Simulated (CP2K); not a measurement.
**PBE/TZV2P-MOLOPT-PBE-GTH (core potential) run of OCS (carbonyl sulfide)**

Aim: the vertical singlet–triplet gap of OCS (carbonyl sulfide) at PBE/TZV2P-MOLOPT-PBE-GTH (core potential), from 2 runs. 

Program for the calculation: CP2K 2026.2.

3 further runs of the same task are left out: 1 that didn't finish, 2 set aside as unsound or not needed.

**What was measured.**

From NIST CCCBDB, for the gas: dipole moment 0.71 D.

How close the calculation comes is told below.

## (1) Starting point

OCS has 3 atoms, charge 0, and is taken as a singlet. As SMILES, `O=C=S`. The shape is that of a PBE0-D4/def2-TZVP optimisation.

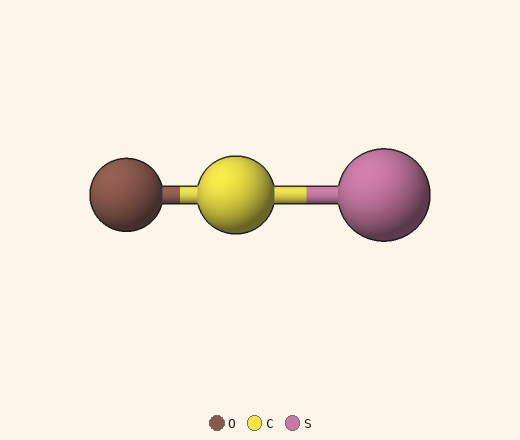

The structure, seen from a chosen angle (oxygen brown, carbon yellow, sulfur pink).

## (2) A single-point energy at PBE/TZV2P-MOLOPT-PBE-GTH (core potential)

Input file molecule.xyz:

```xyz
3

O      0.921990     0.684410     0.582150
C      0.096740     0.071800     0.061080
S     -1.018720    -0.756210    -0.643230
```

Input file job.inp:

```
&GLOBAL
  PROJECT job
  RUN_TYPE ENERGY
  PRINT_LEVEL MEDIUM
&END GLOBAL
&FORCE_EVAL
  METHOD QUICKSTEP
  &DFT
    BASIS_SET_FILE_NAME BASIS_MOLOPT_UZH
    POTENTIAL_FILE_NAME POTENTIAL_UZH
    &QS
      METHOD GPW
      EPS_DEFAULT 1.0E-10
    &END QS
    &MGRID
      CUTOFF 400
      REL_CUTOFF 50
      NGRIDS 4
    &END MGRID
    &POISSON
      PERIODIC NONE
      POISSON_SOLVER MULTIPOLE
    &END POISSON
    &SCF
      SCF_GUESS ATOMIC
      EPS_SCF 1.0E-06
      MAX_SCF 30
      &OT
        MINIMIZER DIIS
        PRECONDITIONER FULL_ALL
      &END OT
      &OUTER_SCF
        EPS_SCF 1.0E-06
        MAX_SCF 8
      &END OUTER_SCF
    &END SCF
    &XC
      &XC_FUNCTIONAL PBE
      &END XC_FUNCTIONAL
    &END XC
    &PRINT
      &MOMENTS
        PERIODIC F
        REFERENCE COM
        MAX_MOMENT 1
      &END MOMENTS
      &MO_CUBES
        NLUMO 3
        NHOMO -1
        WRITE_CUBE F
      &END MO_CUBES
      &HIRSHFELD OFF
      &END HIRSHFELD
    &END PRINT
  &END DFT
  &SUBSYS
    &CELL
      ABC 8.9 8.4 8.2
      PERIODIC NONE
    &END CELL
    &TOPOLOGY
      COORD_FILE_NAME molecule.xyz
      COORD_FILE_FORMAT XYZ
      &CENTER_COORDINATES
      &END CENTER_COORDINATES
    &END TOPOLOGY
    &KIND O
      BASIS_SET TZV2P-MOLOPT-PBE-GTH-q6
      POTENTIAL GTH-PBE-q6
    &END KIND
    &KIND C
      BASIS_SET TZV2P-MOLOPT-PBE-GTH-q4
      POTENTIAL GTH-PBE-q4
    &END KIND
    &KIND S
      BASIS_SET TZV2P-MOLOPT-PBE-GTH-q6
      POTENTIAL GTH-PBE-q6
    &END KIND
  &END SUBSYS
&END FORCE_EVAL
```

Run with:

```bash
$ OMP_NUM_THREADS=1 cp2k.psmp -i job.inp > job.out 2>&1
```

Standard output, shortened:

```text
CP2K| version string:                                       CP2K version 2026.2
[...]
 GLOBAL| Method name                                                        CP2K
[...]
 GLOBAL| Run type                                                         ENERGY
[...]
 DFT| Spin restricted Kohn-Sham (RKS) calculation                            RKS
 DFT| Multiplicity                                                             1
[...]
 DFT| Charge                                                                   0
[...]
 FUNCTIONAL| PBE:
 QS| Method:                                                                 GPW
[...]
 QS| Density cutoff [a.u.]:                                                200.0
[...]
 QS| Relative density cutoff [a.u.]:                                        25.0
[...]
                             - Atoms:                                          3
[...]
                             - Spherical basis functions:                     87
[...]
 Number of electrons:                                                         16
[...]
     1 OT DIIS     0.15E+00    0.7     0.16867537       -30.3235271709 -3.03E+01
[...]
    20 OT DIIS     0.15E+00    0.7     0.00000070       -31.9252176183 -4.03E-11
  *** SCF run converged in    20 steps ***
[...]
  Overlap energy of the core charge distribution:               0.00000242931506
  Self energy of the core charge distribution:                -79.04631955337761
  Core Hamiltonian energy:                                     21.28534063856722
  Hartree energy:                                              33.23467845880380
  Exchange-correlation energy:                                 -7.39891959160903
  Total energy:                                               -31.92521761830056
[...]
                     Mulliken Population Analysis
 #  Atom  Element  Kind  Atomic population                           Net charge
       1     O        1          6.444778                             -0.444778
       2     C        2          3.364230                              0.635770
       3     S        3          6.190992                             -0.190992
 # Total charge                             16.000000                 -0.000000
[...]
  Dipole moment [Debye]
    X= -0.5067777E+00 Y= -0.3748853E+00 Z= -0.3186014E+00  Total=      0.7063070
[...]
 WARNING : did not converge in ot_eigensolver
 number of iterations          299  exceeded maximum
 current gradient / target gradient   3.6962843866799846E-004  /    1.0000000000000001E-005
[...]
 HOMO - LUMO gap [eV] :    5.607085
 ENERGY| Total FORCE_EVAL ( QS ) energy [hartree]            -31.925217618300564
[...]
```

Run time: 16 s. Hardware: 1 thread of Arm Neoverse V1, shared host; peak memory 0.54 GiB.

## (3) The triplet

Input file run.inp:

```
&GLOBAL
    PROJECT_NAME run
    RUN_TYPE ENERGY
    PRINT_LEVEL MEDIUM
&END GLOBAL

&FORCE_EVAL
    METHOD QUICKSTEP
    &DFT
        BASIS_SET_FILE_NAME BASIS_MOLOPT_UZH
        POTENTIAL_FILE_NAME POTENTIAL_UZH
        MULTIPLICITY 3
        UNRESTRICTED_KOHN_SHAM T
        ! Quickstep
        &QS
            METHOD GPW
            EPS_DEFAULT 1.0E-10
        &END QS
        &MGRID
            CUTOFF 400
            REL_CUTOFF 50
            NGRIDS 4
        &END MGRID
        &POISSON
            PERIODIC NONE
            POISSON_SOLVER MULTIPOLE
        &END POISSON
        ! self-consistent field
        &SCF
            SCF_GUESS ATOMIC
            EPS_SCF 1.0E-06
            MAX_SCF 40
            &OT
                MINIMIZER DIIS
                PRECONDITIONER FULL_ALL
            &END OT
            &OUTER_SCF
                EPS_SCF 1.0E-06
                MAX_SCF 5
            &END OUTER_SCF
        &END SCF
        &XC
            &XC_FUNCTIONAL PBE
            &END XC_FUNCTIONAL
        &END XC
        &PRINT
            &MOMENTS
                PERIODIC F
                REFERENCE COM
                MAX_MOMENT 1
            &END MOMENTS
            &MO_CUBES
                NLUMO 3
                NHOMO -1
                WRITE_CUBE F
            &END MO_CUBES
            &HIRSHFELD OFF
            &END HIRSHFELD
        &END PRINT
    &END DFT
    &SUBSYS
        &CELL
            ABC 8.9 8.4 8.2
            PERIODIC NONE
        &END CELL
        &COORD
            UNIT bohr
            O      1.7423086     1.2933475     1.1001041
            C      0.1828121     0.1356823     0.1154245
            S     -1.9251018    -1.4290298    -1.2155285
        &END COORD
        &TOPOLOGY
            &CENTER_COORDINATES
            &END CENTER_COORDINATES
        &END TOPOLOGY
        &KIND O
            BASIS_SET TZV2P-MOLOPT-PBE-GTH-q6
            POTENTIAL GTH-PBE-q6
        &END KIND
        &KIND C
            BASIS_SET TZV2P-MOLOPT-PBE-GTH-q4
            POTENTIAL GTH-PBE-q4
        &END KIND
        &KIND S
            BASIS_SET TZV2P-MOLOPT-PBE-GTH-q6
            POTENTIAL GTH-PBE-q6
        &END KIND
    &END SUBSYS
&END FORCE_EVAL
```

Run with:

```bash
$ OMP_NUM_THREADS=1 cp2k.psmp run.inp > run.out
```

Standard output, shortened:

```text
CP2K| version string:                                       CP2K version 2026.2
[...]
 GLOBAL| Method name                                                        CP2K
[...]
 GLOBAL| Run type                                                         ENERGY
[...]
 DFT| Spin unrestricted (spin-polarized) Kohn-Sham calculation               UKS
 DFT| Multiplicity                                                             3
[...]
 DFT| Charge                                                                   0
[...]
 FUNCTIONAL| PBE:
 QS| Method:                                                                 GPW
[...]
 QS| Density cutoff [a.u.]:                                                200.0
[...]
 QS| Relative density cutoff [a.u.]:                                        25.0
[...]
                             - Atoms:                                          3
[...]
                             - Spherical basis functions:                     87
[...]
 Number of electrons:                                                          9
[...]
     1 OT DIIS     0.15E+00    1.1     0.08926183       -30.0988250236 -3.01E+01
[...]
     6 OT DIIS     0.15E+00    1.2     0.00000096       -31.7440031912 -7.20E-10
  *** SCF run converged in     6 steps ***
[...]
  Overlap energy of the core charge distribution:               0.00000242931391
  Self energy of the core charge distribution:                -79.04631955337761
  Core Hamiltonian energy:                                     21.61773221066858
  Hartree energy:                                              33.13677092342768
  Exchange-correlation energy:                                 -7.45218920125098
  Total energy:                                               -31.74400319121842
[...]
                     Mulliken Population Analysis
 #  Atom  Element  Kind  Atomic population (alpha,beta) Net charge  Spin moment
       1     O        1         3.437215     3.021393    -0.458608     0.415822
       2     C        2         2.016091     1.463260     0.520649     0.552831
       3     S        3         3.546694     2.515347    -0.062041     1.031347
 # Total charge and spin        9.000000     7.000000     0.000000     2.000000
[...]
  Dipole moment [Debye]
    X= -0.1083751E+01 Y= -0.8068189E+00 Z= -0.6866079E+00  Total=      1.5155540
[...]
 HOMO - LUMO gap [eV] :    0.881285
 ENERGY| Total FORCE_EVAL ( QS ) energy [hartree]            -31.744003191218418
[...]
```

Wall time 57 s (1 thread of Arm Neoverse V1, shared host); peak memory 0.67 GiB.

## (4) Summary of results

Level: PBE/TZV2P-MOLOPT-PBE-GTH (core potential).

| quantity | value |
| --- | --- |
| singlet: total energy | -31.92522 Eh |
| singlet: dipole moment | 0.71 D |
| singlet: HOMO energy | -7.38 eV |
| singlet: LUMO energy | -1.77 eV |
| singlet: HOMO–LUMO gap | 5.61 eV |
| triplet: total energy | -31.74400 Eh |
| triplet: dipole moment | 1.52 D |
| triplet: HOMO energy (highest over α and β) | -2.35 eV |
| triplet: ⟨S²⟩ | 2.007 |
| vertical energy of the triplet above the singlet | 4.931 eV |

In words: At this shape the triplet lies 4.93 eV (476 kJ/mol) above the singlet. At PBE/TZV2P-MOLOPT-PBE-GTH: The measured dipole moment is 0.71 D (NIST CCCBDB); the computed value is within 0.01 D.
